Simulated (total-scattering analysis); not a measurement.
# Which pairs make the peaks of G(r)? The case of liquid (K₀.₅₉,Li₀.₄₁)I

Liquid (K₀.₅₉,Li₀.₄₁)I at 1200 K, in a periodic box of 1000 atoms; classical molecular dynamics, Lennard-Jones and Coulomb ion parameters for SPC/E (Joung and Cheatham, J. Phys. Chem. B 112, 9020 (2008)), full charges. The density is 2.08 g/cm³. All curves are averages over 8.0 ps. How it was made: 1000 atoms placed at random at 2.62 g/cm³, melted at 1800 K for 8 ps, cooled at 100 K/ps. Whether it lies above its melting point isn't tested.

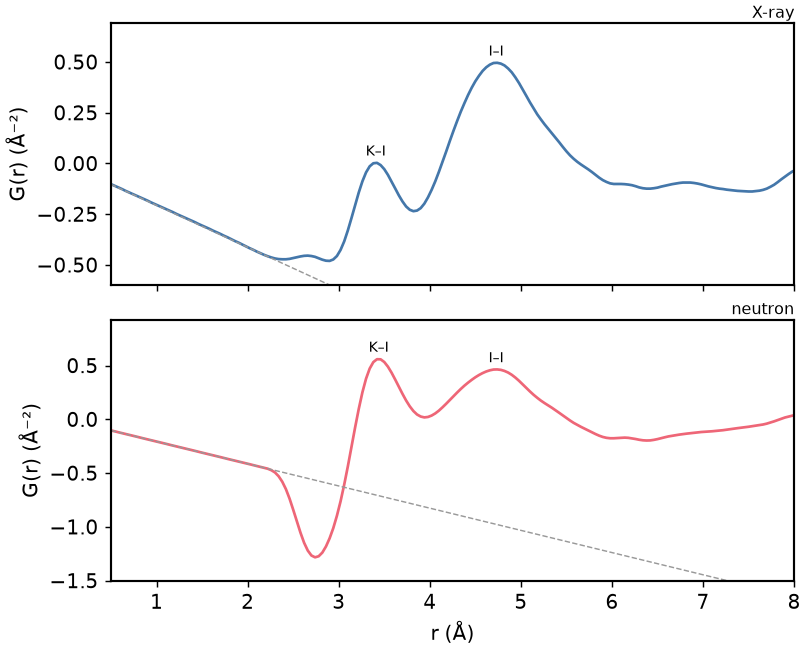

In the X-ray curve the peak at 3.41 Å comes mainly from K–I pairs and that at 4.73 Å from I–I pairs. In the neutron curve the peak at 3.44 Å comes mainly from K–I pairs and that at 4.73 Å from I–I pairs. Li–I has 3 % of the weight for X-rays at Q = 0 and −19 % for neutrons. The Li–I bonds show as a dip at 2.75 Å in the neutron curve, because Li scatters neutrons with a negative length. The dashed line is −4πρ₀r, with 0.0164 atoms per Å³; G(r) runs along it at small r, where there are no pairs. The curves include the broadening of a measurement up to Q = 20 Å⁻¹ with a Lorch window.

Unless a measurement is named, the values are calculated.

Measured cost: 1.8 min on 1 thread of Arm Neoverse V1, shared host (LAMMPS, dynamics of 29145 steps in all, K59Li41I100, 1000 atoms).
